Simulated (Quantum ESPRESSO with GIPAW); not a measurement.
# Reading a static ³¹P powder pattern: Mg₃P₂O₈

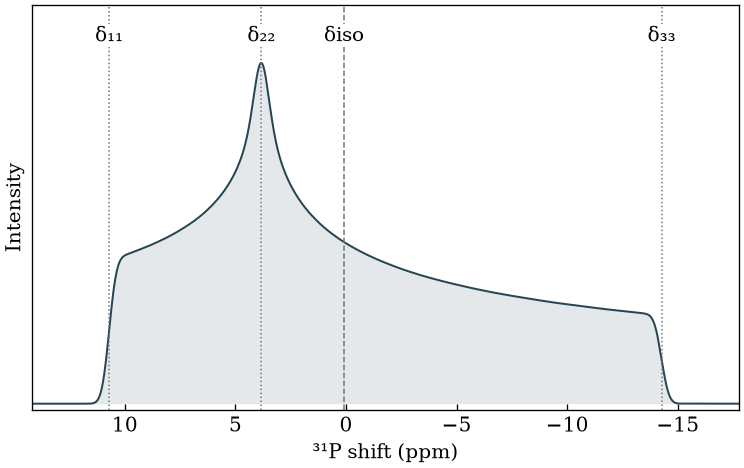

Mg₃P₂O₈ (space group P2₁/c, No. 14). GIPAW with PBEsol, as programmed for Quantum ESPRESSO, gave the shielding tensors, after the atoms had been relaxed in the given cell. Shifts (zero: 85 % H₃PO₄ in water) follow from the shieldings by a line fitted to 5 measured values of other solids, which scatter about it by 0.8 ppm. The plot shows what the P site would give in a powder that doesn't spin, from the shielding tensor alone; couplings to other nuclei are left out, and 0.62 ppm of broadening is added. The tensor is scaled by the slope of the line, as the shift is.

Each P atom has four O at 1.54 to 1.56 Å, none of them bridging. The pattern begins at δ₁₁ = 10.7 ppm, peaks at δ₂₂ = 3.8 ppm and ends at δ₃₃ = −14.3 ppm: the shifts with the field along each of the tensor's own axes. The span is 25.0 ppm; the mean of the three, 0.1 ppm, is where the line stands under fast magic-angle spinning.

Values given without a source come from calculations.

Cost of the run (Quantum ESPRESSO's gipaw.x, NMR shieldings, PBEsol, Mg3P2O8, 26 atoms, k-mesh 3×2×2, cutoff 65 Ry): 9.1 min of wall time on 8 MPI ranks of AMD EPYC 9B45 (Zen 5), shared host. The earlier runs whose files it reads are not counted.

[This study's Quantum ESPRESSO runs used a patched development version (8.0dev).]
